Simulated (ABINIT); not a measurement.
# A GW chain in ABINIT: InS (Pnnm), part 3 of 3

Wanted: ground state, empty states, screening and self-energy for InS (Pnnm).

ABINIT 10.8.3; LDA and many-body steps on it, plane waves. Known limits of the many-body steps: not at the basis limit; no spin-orbit coupling; coarse k mesh.

So far. Step 3 (Bands along the symmetry lines): The gap is 0.550 eV, −0.477 eV from the run before at this level. Step 4 (Empty states on the mesh, 4×1×4 mesh, 166 bands): On this mesh the gap is 1.442 eV. The earlier step found 1.027 eV, so this mesh misses an edge.

The database entry behind the starting cell differs from later determinations by our own check (old, unrefined inner coordinates), so it need not match the best structure at ambient conditions.

### Step 5. Screening, 4×1×4 mesh, 152 bands, screening to 95.2 eV

The RPA dielectric matrix is built and inverted for each q.

This step: RPA screening on LDA, plane waves, norm-conserving pseudopotentials.

The input, run.abi:

```
acell 3*1.0 Angstrom
rprim 
  4.443000000000 0.000000000000 0.000000000000
  0.000000000000 10.642000000000 0.000000000000
  0.000000000000 0.000000000000 3.940000000000
ntypat 2
znucl 49 16
natom 8
typat 1 1 1 1 2 2 2 2
xred 
  0.125000000000 0.121000000000 0.000000000000
  0.875000000000 0.879000000000 0.000000000000
  0.625000000000 0.379000000000 0.500000000000
  0.375000000000 0.621000000000 0.500000000000
  0.995000000000 0.355000000000 0.000000000000
  0.005000000000 0.645000000000 0.000000000000
  0.495000000000 0.145000000000 0.500000000000
  0.505000000000 0.855000000000 0.500000000000
pp_dirpath "pseudos"
pseudos "In.upf, S.upf"
ecut 33
ngkpt 4 1 4
nshiftk 1
shiftk 0 0 0
kptopt 1
chksymbreak 0
istwfk *1
occopt 1
irdwfk 1
optdriver 3
nband 152
ecuteps 3.5
inclvkb 2
awtr 1
symchi 1
indata_prefix "in"
outdata_prefix "out"
tmpdata_prefix "tmp"
```

Command:

```
OMP_NUM_THREADS=1 mpirun -n 4 abinit run.abi > log
```

Numbers of over 12 decimals in the logs are rounded to 6 here.

Output:

```text
.Version 10.8.3 of ABINIT. v10.8.2 released Aug 2026.

 Symmetries : space group Pn n m (# 58); Bravais oP (primitive ortho.)
[... echo of the input left out ...]
== DATASET  1 ==================================================================
-   mpi_nproc: 4, omp_nthreads: 1 (-1 if OMP is not activated)

--- !DatasetInfo
iteration_state: {dtset: 1, }
dimensions: {natom: 8, nkpt: 9, mband: 152, nsppol: 1, nspinor: 1, nspden: 1, mpw: 11428, }
cutoff_energies: {ecut:  33.0, pawecutdg:  -1.0, }
electrons: {nelect:   1.08000000E+02, charge:   0.00000000E+00, occopt:   1.00000000E+00, tsmear:   1.00000000E-02, }

 SCREENING: Calculation of the susceptibility and dielectric matrices

 Based on a program developped by R.W. Godby, V. Olevano, G. Onida, and L. Reining.
 Incorporated in ABINIT by V. Olevano, G.-M. Rignanese, and M. Torrent.
.Using double precision arithmetic ; gwpc =  8

[... cell and pseudopotentials left out ...]
--------------------------------------------------------------------------------

 ==== K-mesh for the wavefunctions ====
 Number of points in the irreducible wedge :     9
[... list of points left out ...]
 Together with  8 symmetry operations and time-reversal symmetry
 yields    16 points in the full Brillouin Zone.

 ==== Q-mesh for the screening function ====
 Number of points in the irreducible wedge :     9
[... list of points left out ...]
 Together with  8 symmetry operations and time-reversal symmetry
 yields    16 points in the full Brillouin Zone.

 setmesh: FFT mesh size selected  =    40x   80x   32
          total number of points  =       102400

 vcoul_init : cutoff-mode = AUXILIARY_FUNCTION
 q-points for optical limit:   1
     1)      0.000010    0.000020    0.000030

- screening: taking advantage of time-reversal symmetry
- Maximum band index for partially occupied states nbvw = 54
- Remaining bands to be divided among processors   nbcw = 98
- Number of bands treated by each node ~24

 Number of electrons calculated from density =  108.0000; Expected =  108.0000
 average of density, n =  0.085908
 r_s =    1.4059
 omega_plasma =   28.2730 [eV]

 calculating chi0 at frequencies [eV] :
  1    0.000000E+00    0.000000E+00
  2    0.000000E+00    2.827296E+01

--------------------------------------------------------------------------------
  q-point number  1        q = ( 0.000000, 0.000000, 0.000000) [r.l.u.]
--------------------------------------------------------------------------------
[... chi0 elements left out ...]
 For q-point:  0.000010 0.000020 0.000030
  dielectric constant =   8.4496
  dielectric constant without local fields =   9.5345

  Average fulfillment of the sum rule on Im[epsilon] for q-point    1 :     37.42  [%]
[... wings left out ...]
  q-point number  2        q = ( 0.250000, 0.000000, 0.000000) [r.l.u.]
--------------------------------------------------------------------------------
[... chi0 elements left out ...]
  Average fulfillment of the sum rule on Im[epsilon] for q-point    2 :     40.72  [%]

 [... 7 further q-points ...]
```

The job ended after 5.5 min (4 MPI ranks of Arm Neoverse V1, shared host; peak memory 5.6 GiB).

This step gave:

| Quantity | Value |
| --- | --- |
| ε∞ with local fields, on this mesh, along the program's q direction | 8.450 |
| the same without local fields | 9.534 |
| plasma frequency | 28.27 eV |
| plane waves in the screening matrix | 397 |

Local fields lower ε∞ by 11 %. On a Γ-centred mesh this coarse the value itself is usually too large, while a short band sum pulls it down.

### Step 6. Self-energy, 4×1×4 mesh, 152 bands, screening to 95.2 eV

The self-energy is evaluated for the states that the input lists, and the levels follow from it, in one-shot runs by the linearised quasiparticle equation.

This step: G0W0 on LDA, plane waves, norm-conserving pseudopotentials.

Edit run.abi of step 5 so:

```diff
@@ -29,8 +29,17 @@
 irdwfk 1
-optdriver 3
+optdriver 4
 nband 152
+gwcalctyp 0
+ecutsigx 33
+symsigma 1
+nkptgw 2
+kptgw 
+  0.5000000000 0.0000000000 0.0000000000
+  0.0000000000 0.0000000000 0.0000000000
+bdgw 
+  53 56
+  53 56
 ecuteps 3.5
-inclvkb 2
-awtr 1
-symchi 1
+irdscr 1
+ppmodel 1
 indata_prefix "in"
```

Output:

```text
.Version 10.8.3 of ABINIT. v10.8.2 released Aug 2026.

 Symmetries : space group Pn n m (# 58); Bravais oP (primitive ortho.)
[... echo of the input left out ...]
== DATASET  1 ==================================================================
-   mpi_nproc: 4, omp_nthreads: 1 (-1 if OMP is not activated)

--- !DatasetInfo
iteration_state: {dtset: 1, }
dimensions: {natom: 8, nkpt: 9, mband: 152, nsppol: 1, nspinor: 1, nspden: 1, mpw: 11428, }
cutoff_energies: {ecut:  33.0, pawecutdg:  -1.0, }
electrons: {nelect:   1.08000000E+02, charge:   0.00000000E+00, occopt:   1.00000000E+00, tsmear:   1.00000000E-02, }

 SIGMA: Calculation of the GW corrections

 Based on a program developped by R.W. Godby, V. Olevano, G. Onida, and L. Reining.
 Incorporated in ABINIT by V. Olevano, G.-M. Rignanese, and M. Torrent.
.Using double precision arithmetic ; gwpc =  8

[... cell and pseudopotentials left out ...]
--------------------------------------------------------------------------------

 ==== K-mesh for the wavefunctions ====
 Number of points in the irreducible wedge :     9
[... list of points left out ...]
 Together with  8 symmetry operations and time-reversal symmetry
 yields    16 points in the full Brillouin Zone.

 ==== Q-mesh for screening function ====
 Number of points in the irreducible wedge :     9
[... list of points left out ...]
 Together with  8 symmetry operations and time-reversal symmetry
 yields    16 points in the full Brillouin Zone.

 vcoul_init : cutoff-mode = AUXILIARY_FUNCTION
 q-points for optical limit:   1
     1)      0.000010    0.000020    0.000030
 setmesh: FFT mesh size selected  =    54x  120x   48
          total number of points  =       311040

 Number of electrons calculated from density =  108.0000; Expected =  108.0000
 average of density, n =  0.085908
 r_s =    1.4059
 omega_plasma =   28.2730 [eV]

 === KS Band Gaps ===
  >>>> For spin  1
   Minimum direct gap =   2.0523 [eV], located at k-point      :   0.5000  0.0000  0.0000
   Fundamental gap    =   1.4424 [eV], Top of valence bands at :   0.5000  0.0000  0.0000
                                       Bottom of conduction at :   0.0000  0.0000  0.0000
 SIGMA fundamental parameters:
 PLASMON POLE MODEL  1
 number of plane-waves for SigmaX                11391
 number of plane-waves for SigmaC and W            397
 number of plane-waves for wavefunctions         11391
 number of bands                                   152
 number of independent spin polarizations            1
 number of spinorial components                      1
 number of k-points in IBZ                           9
 number of q-points in IBZ                           9
 number of symmetry operations                       8
 number of k-points in BZ                           16
 number of q-points in BZ                           16
 number of frequencies for dSigma/dE                 9
 frequency step for dSigma/dE [eV]                0.25
 number of omega for Sigma on real axis              0
 max omega for Sigma on real axis  [eV]           0.00
 zcut for avoiding poles [eV]                     0.10

 EPSILON^-1 parameters (SCR file):
 dimension of the eps^-1 matrix on file            397
 dimension of the eps^-1 matrix used               397
 number of plane-waves for wavefunctions         11391
 number of bands                                   152
 number of q-points in IBZ                           9
 number of frequencies                               2
 number of real frequencies                          1
 number of imag frequencies                          1

 matrix elements of self-energy operator (all in [eV])

 Perturbative Calculation

--- !SelfEnergy_ee
iteration_state: {dtset: 1, }
kpoint     : [   0.500,    0.000,    0.000, ]
spin       : 1
KS_gap     :    2.052
QP_gap     :    2.829
Delta_QP_KS:    0.777
data: !SigmaeeData |
     Band     E0 <VxcDFT>   SigX SigC(E0)      Z dSigC/dE  Sig(E)    E-E0       E
       53   4.932 -12.794 -14.024   1.388   0.790  -0.265 -12.669   0.125   5.057
       54   4.932 -12.794 -14.024   1.388   0.790  -0.265 -12.669   0.125   5.057
       55   6.984 -12.210  -8.359  -2.727   0.803  -0.246 -11.309   0.902   7.885
       56   6.984 -12.210  -8.359  -2.727   0.803  -0.246 -11.309   0.902   7.885

--- !SelfEnergy_ee
iteration_state: {dtset: 1, }
kpoint     : [   0.000,    0.000,    0.000, ]
spin       : 1
KS_gap     :    2.113
QP_gap     :    3.021
Delta_QP_KS:    0.908
data: !SigmaeeData |
     Band     E0 <VxcDFT>   SigX SigC(E0)      Z dSigC/dE  Sig(E)    E-E0       E
       53   4.039 -13.459 -16.252   2.636   0.771  -0.297 -13.579  -0.121   3.918
       54   4.261 -12.904 -14.811   1.971   0.779  -0.284 -12.854   0.050   4.311
       55   6.374 -13.131  -9.451  -2.475   0.795  -0.258 -12.173   0.958   7.332
       56   7.525 -13.439  -9.568  -2.727   0.784  -0.276 -12.542   0.897   8.421

== END DATASET(S) ==============================================================
================================================================================

 -outvars: echo values of variables after computation  --------
           etotal      0.0000000000E+00
            nband         152
             nkpt           9
          spgroup          58
 [... the other variables as echoed above ...]

 Calculation completed.
```

It took 30 s on 4 MPI ranks; peak memory 3.1 GiB.

This step gave:

* G0W0 gap on the points computed: 2.275 eV
* starting gap on the mesh: 1.442 eV
* k of the valence top: 0.5, 0, 0
* k of the conduction bottom: 0, 0, 0
* Z at the valence top: 0.79
* Z at the conduction bottom: 0.795
* least direct G0W0 gap on the computed points: 2.828 eV

The gap on the mesh goes from 1.44 eV to 2.27 eV, a correction of +0.83 eV. The start differs from the 1.03 eV found before because the two sample other k points.

Limits: finite bands, cutoff and mesh; no spin-orbit coupling; coarse k mesh. v1 is the top filled band, c1 the lowest empty one. The levels before and after the correction (eV, zero at the valence-band top of each column):

|  | conduction bottom | valence top |
| --- | --- | --- |
| Kohn-Sham | 1.44 | 0.00 |
| G0W0 | 2.27 | 0.00 |

|  | level | energy (eV) |
| --- | --- | --- |
| Kohn-Sham | (0.5 0 0) v2-v1 | 0.000 |
| Kohn-Sham | (0.5 0 0) c1-c2 | 2.052 |
| Kohn-Sham | Γ v2 | -0.893 |
| Kohn-Sham | Γ v1 | -0.671 |
| Kohn-Sham | Γ c1 | 1.442 |
| Kohn-Sham | Γ c2 | 2.593 |
| G0W0 | (0.5 0 0) v2-v1 | 0.000 |
| G0W0 | (0.5 0 0) c1-c2 | 2.828 |
| G0W0 | Γ v2 | -1.139 |
| G0W0 | Γ v1 | -0.746 |
| G0W0 | Γ c1 | 2.275 |
| G0W0 | Γ c2 | 3.364 |

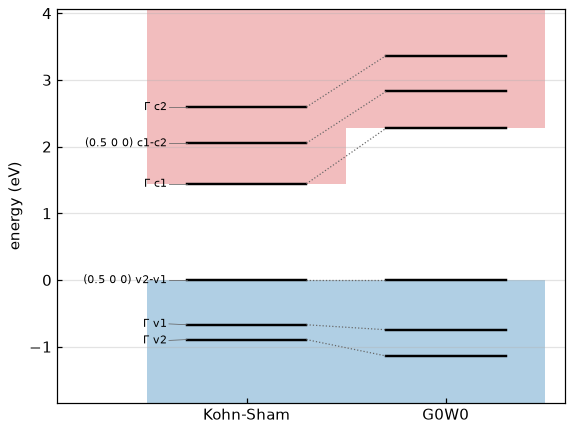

Levels before and after the correction. Shaded: valence and conduction bands.

### Step 7. Where the time went

Times are wall times on 4 MPI ranks of Arm Neoverse V1, shared host, good to a factor of about two.

| step | time | share | memory (GiB) |
| --- | --- | --- | --- |
| ground state | 2.6 min | 16 % | 0.59 |
| bands along the symmetry lines | 3.8 min | 24 % | 0.89 |
| empty states on the mesh | 3.6 min | 23 % | 0.67 |
| screening | 5.5 min | 34 % | 5.6 |
| self-energy | 30 s | 3 % | 3.1 |

### Step 8. Results

- LDA gap: 0.55 eV, indirect
- G0W0 gap on the mesh: 2.27 eV
- G0W0 gap over the zone (rigid shift): 1.38 eV
- GW settings: 4×1×4 mesh, 152 bands, screening to 95.2 eV, Godby-Needs plasmon pole
- known limits: not at the basis limit; no spin-orbit coupling; coarse k mesh

**Reading.** G0W0 moves the gap on the mesh from 1.44 eV to 2.27 eV (+0.83 eV), with Z of 0.79 and 0.80 at the edges. The mesh misses the band edges by 0.89 eV in all; a rigid shift gives 1.38 eV for the zone. Local fields lower the RPA ε∞ on this mesh from 9.53 to 8.45; a Γ-centred mesh this coarse tends to raise both, most where the direct gap is narrow, while a short band sum lowers them. Only 2 of the mesh's irreducible points were corrected, so a valley elsewhere could overtake. Bands and cutoff are finite, so the gap is not at the basis limit. The miss can reach some tenths of an eV and take either sign; the mesh is an error of its own. In the G0W0 run levels were corrected at 2 k points alone, so a gap called «on the mesh» is the least over those, and an edge elsewhere would be missed. A denser mesh or path gives a starting gap of 0.55 eV: the GW mesh misses a band edge, so its gaps are not the fundamental one. The 4×1×4 mesh is coarse for this cell, which bears on the long-range parts of exchange and screening. The many-body steps are scalar-relativistic: spin-orbit coupling is not in them.

[Paths, hosts, dates, memory and timing lines, banners, echoed tables and standing remarks are left out of the program output.]

[Logs are printed without paths, hosts, clocks, repeated set-up lines and the standing remarks that a program may print on its own settings, such as how far it seeks lower states.]

[Runs of the session that timed out or met a known fault of the program may be left out.]

[Hosts, paths, dates, database ids (printed as entryN), source tags and the programs' standing remarks are cut or masked in the printed files.]

[G0W0 gaps are taken among the corrected bands and points alone; a level outside them can change the order at an edge.]

[Where the unnamed code stands beside ABINIT at settings called matched, ABINIT's density can come from a denser mesh and the files from another edition; pairs whose starting gaps differed by over 0.03 eV were left out, so agreement reads better than it is.]
